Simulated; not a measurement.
# How much light does one layer of GeS₂ absorb?

A sheet of GeS₂, a = 3.446 Å in the plane. Its cell was built from a single layer of SnS₂, with all Sn replaced by Ge. The program computed the response with PBE, for independent particles, on a mesh of 18 × 18 × 1 k-points, with Gaussian lines of 0.17 eV full width. The curve is for a free sheet in a vacuum, with light falling on it at a right angle.

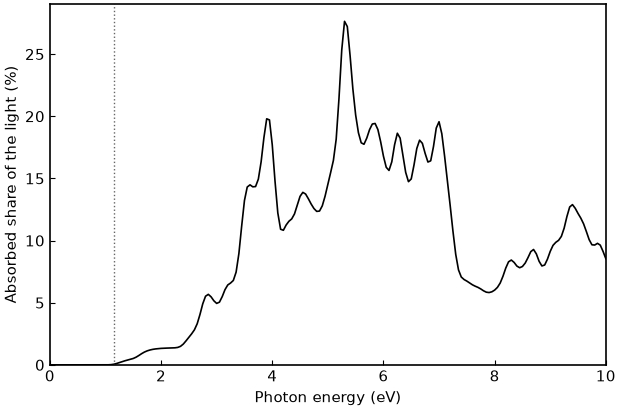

The dotted line marks the smallest vertical gap on the mesh, 1.16 eV. In the range drawn absorption is strongest at 5.3 eV, where the sheet takes up 27.6 % of the light. The first maximum lies at 2.8 eV with 5.7 %. At 2 eV it absorbs 1.3 %.

The attraction between electron and hole, which binds excitons especially strongly in sheets, is left out. Local fields are left out too. The smallest gap of all, 0.82 eV on the mesh, is indirect; the weak absorption that sets in there needs phonons and is missing here. PBE as a rule gives too small a gap, which the missing attraction, strong in sheets, offsets in part. Whether the sheet is stable in this form isn't tested.

Measured cost: 11 s on 4 threads of Intel Xeon Platinum 8488C (Sapphire Rapids), shared host (SCF and optical response, PBE, GeS2, 3 atoms, k-mesh 9×9×1, cutoff 420 eV, dense mesh 18×18×1).
